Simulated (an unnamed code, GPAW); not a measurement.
# SnS2 (model structure) sheet: optical absorption, part 2 of 2

A sheet has no bulk dielectric constant, so the results for SnS2 (model structure) are given per area. The cell was made here by substitution or stacking, whether or not such a phase is known. The cell is first relaxed with the unnamed code.

GPAW 26.7.0; DFT, revPBE, plane-wave PAW (GPAW data sets), scalar-relativistic, RPA, optical limit.

So far: The structure; Relaxation.

## (3) Ground state

First the ground state: is it a metal or has it a gap?

This step: DFT, revPBE, plane-wave PAW (GPAW data sets), scalar-relativistic, ground state (GPAW 26.7.0).

The cell differs from the one that the last finished run ended in (c 29.124 → 18.805 Å).

gs.py reads:

```python
from ase import Atoms
from ase.dft.bandgap import bandgap
from gpaw import GPAW, PW, FermiDirac

atoms = Atoms(['Sn', 'S', 'S'],
              cell=[[3.729499088377, -0.000082162290, 0.000000000000],
                    [1.864820698819, 3.229799872780, 0.000000000000],
                    [0.000000000000, 0.000000000000, 18.805061010000]],
              scaled_positions=[[0.999608673900, 0.999608673900, 0.500000000000],
                                [0.332942007233, 0.332942007233, 0.578664318700],
                                [0.666275340567, 0.666275340567, 0.421335681300]],
              pbc=[True, True, False])
atoms.calc = GPAW(mode=PW(500), xc='revPBE', kpts={'size': (7, 7, 1), 'gamma': True},
                  occupations=FermiDirac(0.05), maxiter=150, txt='gs.txt')
print('energy (eV)', atoms.get_potential_energy())
print('Fermi level (eV)', atoms.calc.get_fermi_level())
print('valence electrons', atoms.calc.get_number_of_electrons())
print('gap (eV)', bandgap(atoms.calc, output=None)[0])
print('direct gap (eV)', bandgap(atoms.calc, direct=True, output=None)[0])
atoms.calc.write('gs.gpw')
```

Launch:

```bash
$ OMP_NUM_THREADS=1 python gs.py
```

Numbers of over 12 decimals in the logs are rounded to 6 here.

Output:

```text
__  _  _
 | _ |_)|_||  |
 |__||  | ||/\| - 26.7.0

Versions:
  Python: 3.12.14
  ASE:    3.29.0
  Numpy:  2.5.5
  Scipy:  1.18.1
  Libxc:  7.0.0

Input parameters:
  mode=PW(ecut=500.0),
  kpts=MonkhorstPack(size=(7, 7, 1), gamma=True),
  maxiter=150,
  occupations=Occupations(name='fermi-dirac', width=0.05, fixmagmom=False),
  xc=XC(name='revPBE')

Diagonalizing LCAO Hamiltonian
Converting LCAO to pw mode

       S
                  Sn

             S

Atoms  # Å, Bohr magnetons
|   | symbol |        x |        y |         z |    initial magnetic moments |
| 0 |     Sn | 5.592131 | 3.228454 |  9.402531 | ( 0.0000,  0.0000,  0.0000) |
| 1 |      S | 1.862584 | 1.075309 | 10.881818 | ( 0.0000,  0.0000,  0.0000) |
| 2 |      S | 3.727357 | 2.151881 |  7.923243 | ( 0.0000,  0.0000,  0.0000) |

Unit cell  # Å
| periodic |        x |         y |         z |   lengths |    angles |
|      yes | 3.729499 | -0.000082 |  0.000000 |  3.729499 | 90.000000 |
|      yes | 1.864821 |  3.229800 |  0.000000 |  3.729499 | 90.000000 |
|       no | 0.000000 |  0.000000 | 18.805061 | 18.805061 | 60.000000 |

Number of symmetries: 2
Symmetry operations  # r_c * U_cc + t_c -> r_c
|   | kind |            matrix            |
| 0 |  E   |  1, 0, 0,  0, 1, 0,  0, 0, 1 |
| 1 |  σ   |  0, 1, 0,  1, 0, 0,  0, 0, 1 |

BZ-sampling:
  Number of BZ points: 49
  Number of IBZ points: 16

  Monkhorst-Pack size: [7, 7, 1]
  Monkhorst-Pack shift: [0, 0, 0]

K-points  # in reciprocal-cell coordinates
|     |                                coordinates |     weight |
|   0 | (  0.00000000,   0.00000000,   0.00000000) | 0.02040816 |
|   1 | (  0.14285714,  -0.14285714,   0.00000000) | 0.04081633 |
|   2 | (  0.14285714,   0.00000000,   0.00000000) | 0.08163265 |
|   3 | (  0.14285714,   0.14285714,   0.00000000) | 0.04081633 |
|   4 | (  0.28571429,  -0.28571429,   0.00000000) | 0.04081633 |
|   5 | (  0.28571429,  -0.14285714,   0.00000000) | 0.08163265 |
|   6 | (  0.28571429,   0.00000000,   0.00000000) | 0.08163265 |
|   7 | (  0.28571429,   0.14285714,   0.00000000) | 0.08163265 |
|   8 | (  0.28571429,   0.28571429,   0.00000000) | 0.04081633 |
|   9 | (  0.42857143,  -0.42857143,   0.00000000) | 0.04081633 |
| ... |                                            |            |
|  15 | (  0.42857143,   0.42857143,   0.00000000) | 0.04081633 |

Plane wave coefficients: 5781
Cutoff: 500.0 eV

Spin-components: 1 (collinear spins)
Bands:           17
Projectors:      16
Spin-degeneracy: 2
Datatype:        complex128

Parallelization:
  kpt:    1
  domain: 1
  band:   1

Density:
  Valence electrons: 26.0
  Components: 1
  Grid points: [20 20 98]
  Charge: 0.0  # |e|

Potential:
  Grid points: [20 20 98]

species:
  Sn:
    name:    Tin
    id:
    Z:       50.0
    valence: 14
    core:    36
    charge:  0.0  # [|e|]
    compensation charges:
      type: gauss
      rc: 0.38  # [Å]
      lmax: 2
    cutoffs:
      filter: 2.23  # [Å]
      core: 2.35  # [Å]
    projectors
    | kind |    occ | energy [eV] | rcut [Å] |
    |   5s |  2.000 |     -10.469 |    1.201 |
    |   5p |  2.000 |      -3.642 |    1.270 |
    |   4d | 10.000 |     -25.826 |    1.185 |
    |    s |        |      16.742 |    1.201 |
    |    p |        |      23.569 |    1.270 |
    |    d |        |       1.385 |    1.185 |

    Using partial waves for Sn as LCAO basis

  S:
    name:    Sulfur
    id:
    Z:       16.0
    valence: 6
    core:    10
    charge:  0.0  # [|e|]
    compensation charges:
      type: gauss
      rc: 0.24  # [Å]
      lmax: 2
    cutoffs:
      filter: 1.77  # [Å]
      core: 1.66  # [Å]
    projectors
    | kind |    occ | energy [eV] | rcut [Å] |
    |   3s |  2.000 |     -17.230 |    0.974 |
    |   3p |  4.000 |      -6.978 |    0.979 |
    |    s |        |       9.981 |    0.974 |
    |    p |        |      20.234 |    0.979 |
    |    d |        |       0.000 |    0.900 |

    Using partial waves for S as LCAO basis

Reference energy: -189737.868092  # eV

eigensolver:
  PPCG
  Converge bands: occupied
  niter=2

density mixing:
  MSR1-Mixer
  Pratt-step length: 0.05
  Maximum mixing coefficient: 0.75
  Old densities: 10
  SVD Regularization: 0.005
  Good broyden scale: 1.0
  Trust region scale: 1.0
  Backstep threshold: 4.0
  History deletion threshold: 6.0
  Fourier metric: weight=20.0, sigma=0.015

occupation numbers:
  Fermi-Dirac:
    width: 0.0500  # eV

poisson solver:
  ecut: 4000.0  # eV

xc functional:
  name: revPBE with 2 nearest neighbor stencil

convergence criteria:
- Maximum [total energy] change in last 3 cyles: 0.0005 eV / valence electron
- Maximum integral of absolute [dens]ity change: 0.0001 electrons / valence electron
- Maximum integral of absolute [eigenst]ate change: 4e-08 eV^2 / valence electron
maximum number of iterations: 150

SCF iterations
|iter     |      energy | eigst |  dens |
|iter:   1||  -13.068738 | +0.18 |       |
|iter:   2||  -12.975956 | -1.43 | -1.13 |
|iter:   3||  -12.640757 | -1.51 | -1.18 |
|iter:   4||  -12.616132 | -2.13 | -1.58 |
|iter:   5||  -12.617428 | -3.43 | -1.94 |
|iter:   6||  -12.617404c| -3.70 | -2.39 |
|iter:   7||  -12.617427c| -4.98 | -3.24 |
|iter:   8||  -12.617432c| -5.85 | -3.83 |
|iter:   9||  -12.617432c| -6.58 | -4.39c|
|iter:  10||  -12.617433c| -7.54c| -5.01c|

Converged in 10 steps
Energy contributions relative to reference atoms: (reference = -189737.868092)

Energy contributions:
  Kinetic:          17.235016
  Coulomb:         -16.557597
  Zero:              0.083962
  External:          0.000000
  Xc:              -13.378813
  Entropy:          -0.000000
  Spinorbit:         0.000000
  ----------------------------
  Free energy:     -12.617433
  Extrapolated:    -12.617433

dipole moment: (18.506219, 10.684027, 0.000050)  # |e|*Ang

Fermi level: -2.536
Eigenvalues  # (at kpt = [0.000, 0.000, 0.000])
| band index |      eig [eV] | occ [0-2] |
|          0 |       -24.148 |     2.000 |
|        ... |               |           |
|          5 |       -16.496 |     2.000 |
|          6 |       -14.858 |     2.000 |
|          7 |        -8.107 |     2.000 |
|          8 |        -4.055 |     2.000 |
|          9 |        -3.865 |     2.000 |
|         10 |        -3.865 |     2.000 |
|         11 |        -3.509 |     2.000 |
|         12 |        -3.509 |     2.000 |
|         13 |        -1.107 |     0.000 |
|         14 |         0.423 |     0.000 |
|         15 |         1.992 |     0.000 |
|         16 |         1.992 |     0.000 |

Gap: 1.718 eV
Transition (v -> c):
  (s=0, k=2, n=12, [0.14, 0.00, 0.00]) -> (s=0, k=12, n=13, [0.43, 0.00, 0.00])
Direct/indirect transitions are different
Direct gap: 1.916 eV
Transition at: (s=0, k=12, n=12, [0.43, 0.00, 0.00])
vacuum-level: 3.392  # V

--- standard output ---
energy (eV) -12.617433
Fermi level (eV) -2.535587
valence electrons 26.0
gap (eV) 1.717576
direct gap (eV) 1.916027
```

Read-outs, printed or worked out from the files:

| Item | Value |
| --- | --- |
| energy | -12.62 eV |
| Fermi energy | -2.536 eV |
| gap on the k-mesh | 1.718 eV |
| direct gap on the mesh | 1.916 eV |
| electrons | 26 |

There is a gap, 1.72 eV on this mesh (points off the mesh can give less), so no carriers' term is needed.

## (4) Bands for the response

At the fixed density, many empty bands are solved on the mesh of the response, since the spectrum sums over them.

This step: DFT, revPBE, plane-wave PAW (GPAW data sets), scalar-relativistic, bands at fixed density (GPAW 26.7.0).

nscf.py reads:

```python
from ase.dft.bandgap import bandgap
from gpaw import GPAW, FermiDirac

calc = GPAW('gs.gpw').fixed_density(kpts={'size': (24, 24, 1), 'gamma': True}, nbands=57, convergence={'bands': 51},
                                    occupations=FermiDirac(0.001), txt='nscf.txt')
print('gap (eV)', bandgap(calc, output=None)[0])
print('direct gap (eV)', bandgap(calc, direct=True, output=None)[0])
print('top band over the Fermi level (eV)', min(calc.get_eigenvalues(kpt=k)[50] for k in range(len(calc.get_ibz_k_points()))) - calc.get_fermi_level())
calc.write('full.gpw', mode='all')
```

Launch:

```bash
$ OMP_NUM_THREADS=1 python nscf.py
```

Output:

```text
Diagonalizing LCAO Hamiltonian
Converting LCAO to pw mode
convergence criteria:
- Maximum integral of absolute [eigenst]ate change: 4e-08 eV^2 / valence electron
maximum number of iterations: 150

SCF iterations
|iter     |      energy | eigst |  dens |
|iter:   1||             | +3.59 |       |
|iter:   2||             | +2.18 |       |
|iter:   3||             | +1.28 |       |
|iter:   4||             | +0.20 |       |
|iter:   5||             | -0.77 |       |
|iter:   6||             | -1.62 |       |
|iter:   7||             | -2.41 |       |
|iter:   8||             | -3.16 |       |
|iter:   9||             | -3.87 |       |
|iter:  10||             | -4.56 |       |
|iter:  11||             | -5.24 |       |
|iter:  12||             | -5.90 |       |
|iter:  13||             | -6.53 |       |
|iter:  14||             | -7.03 |       |
|iter:  15||             | -7.43c|       |
SCF steps: 15
  __  _  _
 | _ |_)|_||  |
 |__||  | ||/\| - 26.7.0

Versions:
  Python: 3.12.14
  ASE:    3.29.0
  Numpy:  2.5.5
  Scipy:  1.18.1
  Libxc:  7.0.0

Input parameters:
  mode=PW(ecut=500.0),
  convergence={'bands': 51},
  gpts=array([20, 20, 98]),
  kpts=MonkhorstPack(size=(24, 24, 1), gamma=True),
  maxiter=150,
  nbands=57,
  occupations=Occupations(name='fermi-dirac', width=0.001, fixmagmom=False),
  parallel={},
  xc=XC(name='revPBE')

--- standard output ---
gap (eV) 1.627622
direct gap (eV) 1.842788
top band over the Fermi level (eV) 18.616589
```

Read-outs, printed or worked out from the files:

| Property | Result |
| --- | --- |
| gap on the k-mesh | 1.628 eV |
| direct gap on the mesh | 1.843 eV |

## (5) Dielectric function, RPA

Local fields let the induced charge screen the field inside the cell, which as a rule lowers ε, most along directions where the density is uneven.

This step: DFT, revPBE, plane-wave PAW (GPAW data sets), scalar-relativistic, RPA, optical limit (GPAW 26.7.0).

df.py reads:

```python
from gpaw.response.df import DielectricFunction

df = DielectricFunction('full.gpw', frequencies={'type': 'nonlinear', 'domega0': 0.03, 'omega2': 8},
                        ecut=50,
                        eta=0.1,
                        nbands=51,
                        truncation='2D',
                        txt='df.txt')
for direction in ['x', 'y', 'z']:
    df.get_polarizability(xc='RPA', direction=direction, filename=f'df_{direction}.csv')
```

Launch:

```bash
$ OMP_NUM_THREADS=1 python df.py
```

Output:

```text
Using integrator: PointIntegrator
NonLinearFrequencyDescriptor(from 0.000 to 42.001 eV, 442 points)
Nonperiodic BCs:  [False False  True]
Using integrator: PointIntegrator
NonLinearFrequencyDescriptor(from 0.000 to 42.001 eV, 442 points)
Nonperiodic BCs:  [False False  True]

Calculating chi0 body with:
    Ground state adapter containing:
    Number of spins: 1
    Number of kpoints: 576
    Number of irreducible kpoints: 157
    Number of completely occupied states: 13
    Number of partially occupied states: 13

    Linear response parametrization:
    q_c: [0.0, 0.0, 0.0]
    Number of frequency points: 442
    Planewave cutoff: 50.0
    Number of bands: 51
    Number of planewaves: 177
    Broadening (eta): 0.1

Integrating chi0 body.

Symmetries of q_c:
    Direct symmetries (Uq -> q): 2
    Indirect symmetries (TUq -> q): 2
In total 4 allowed symmetries.

157 groups of equivalent kpoints. 72.743056% reduction.

Integral kind: spectral function

Calculating chi0 optical extensions with:
    Ground state adapter containing:
    Number of spins: 1
    Number of kpoints: 576
    Number of irreducible kpoints: 157
    Number of completely occupied states: 13
    Number of partially occupied states: 13

    Linear response parametrization:
    Number of frequency points: 442
    Planewave cutoff: 50.0
    Number of bands: 51
    Number of planewaves: 177
    Broadening (eta): 0.1
Integrating chi0 head and wings.

Symmetries of q_c:
    Direct symmetries (Uq -> q): 2
    Indirect symmetries (TUq -> q): 2
In total 4 allowed symmetries.

157 groups of equivalent kpoints. 72.743056% reduction.

Integral kind: spectral function wings
```

This step gave:

```
static polarisability along x : 3.077 Å
strongest absorbance peak     : 5.190 eV
peak absorbance               : 18.99 %
```

The absorbance of the free sheet, E ∥ x or y has structure finer than the step of the table below, so its rows give means over 1 eV, whole bins alone (the curve runs from 0 to 15.0 eV). Peaks (eV: height): 4.0: 14.2, 5.2: 18.9, 7.0: 14.9, 9.0: 8.77.

Values under the direct gap are tails of Lorentzian lines. Absorbance of the free sheet, E ∥ x or y against photon energy; means over each step:

```csv
photon energy (eV),"absorbance of the free sheet, E ∥ x or y (%)"
1,0.0280
2,0.507
3,3.45
4,10.2
5,14.0
6,12.3
7,12.5
8,6.13
9,7.66
10,7.22
11,4.94
12,4.27
13,3.75
14,3.55
```

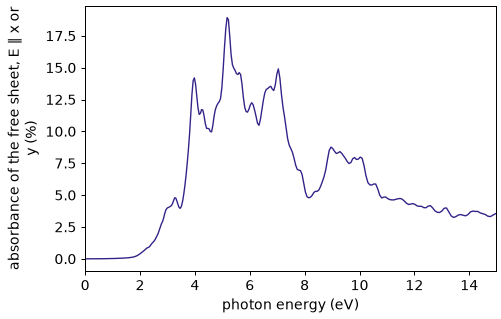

Absorbance of the free sheet, E ∥ x or y against photon energy.

The Im polarisability per area has structure finer than the step of the table below, so its rows give means over 1 eV, whole bins alone (the curve runs from 0 to 15.0 eV). Peaks (eV: height): E ∥ x or y 4.0: 6.59, 5.2: 7.19, 7.0: 3.94; E ∥ z 9.6: 0.200, 14.4: 0.355.

Values under the direct gap are tails of Lorentzian lines. Table of Im polarisability per area by photon energy; means over each step:

```csv
photon energy (eV),E ∥ x or y (Å),E ∥ z (Å)
1,0.0393,3.5e-4
2,0.366,8.5e-4
3,1.85,0.00620
4,4.48,0.00953
5,5.15,0.0110
6,3.72,0.0299
7,3.25,0.0405
8,1.30,0.0833
9,1.45,0.137
10,1.23,0.139
11,0.746,0.121
12,0.585,0.130
13,0.472,0.189
14,0.413,0.291
```

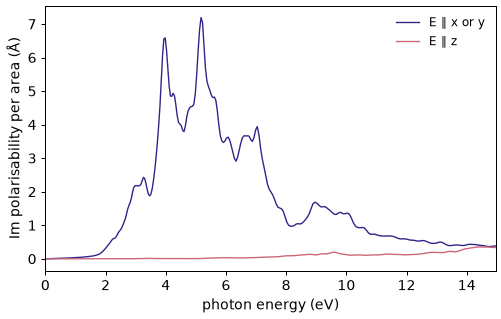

Im polarisability per area, plotted against photon energy.

The Re polarisability per area by photon energy:

```csv
photon energy (eV),E ∥ x or y (Å),E ∥ z (Å)
0,3.08,0.361
1,3.24,0.363
2,4.03,0.369
3,4.48,0.382
4,3.16,0.386
5,2.95,0.408
6,-0.636,0.419
7,-1.29,0.455
8,-1.62,0.485
9,-0.752,0.476
10,-1.08,0.411
11,-0.979,0.481
12,-0.807,0.521
13,-0.659,0.576
14,-0.552,0.665
```

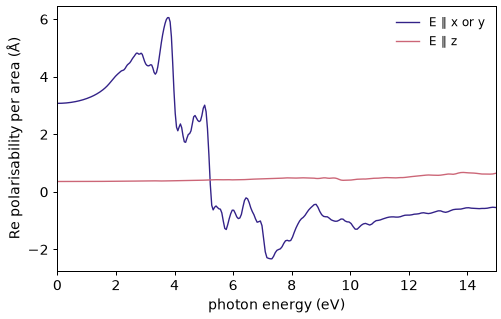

Re polarisability per area against photon energy.

## (6) What came out

| Item | Value |
| --- | --- |
| static polarisability along x | 3.08 Å |
| strongest absorbance peak | 5.19 eV |
| peak absorbance | 19.0 % |

What this shows: At this level (revPBE, RPA) the SnS2 sheet has a static in-plane polarisability of 3.08 Å and absorbs 0.8 % of green light at normal incidence. In the base run the highest peak of the absorbance is 19.0 % of normally incident light, at 5.19 eV (E ∥ x, up to 15 eV). On the mesh the gap is 1.63 eV and the least direct gap 1.84 eV, so on this mesh the band edges lie at different points. Excitons and phonon-assisted transitions are missing; revPBE gaps are as a rule too small, which pulls the onset down and the polarisability up. Spin-orbit coupling is left out although heavy atoms are present. The sum runs over mesh points, so small or evenly spaced maxima can still be ripples of the mesh. GPAW gives the polarisability directly, with the Coulomb interaction cut off across the sheet.

[Machine, clock and banner lines and Python warnings are left out of the logs.]

[Logs are printed without paths, hosts, clocks, repeated set-up lines and the standing remarks that a program may print on its own settings, such as how far it seeks lower states.]

[Hosts, paths, dates, database ids (printed as entryN), source tags and the programs' standing remarks are cut or masked in the printed files.]
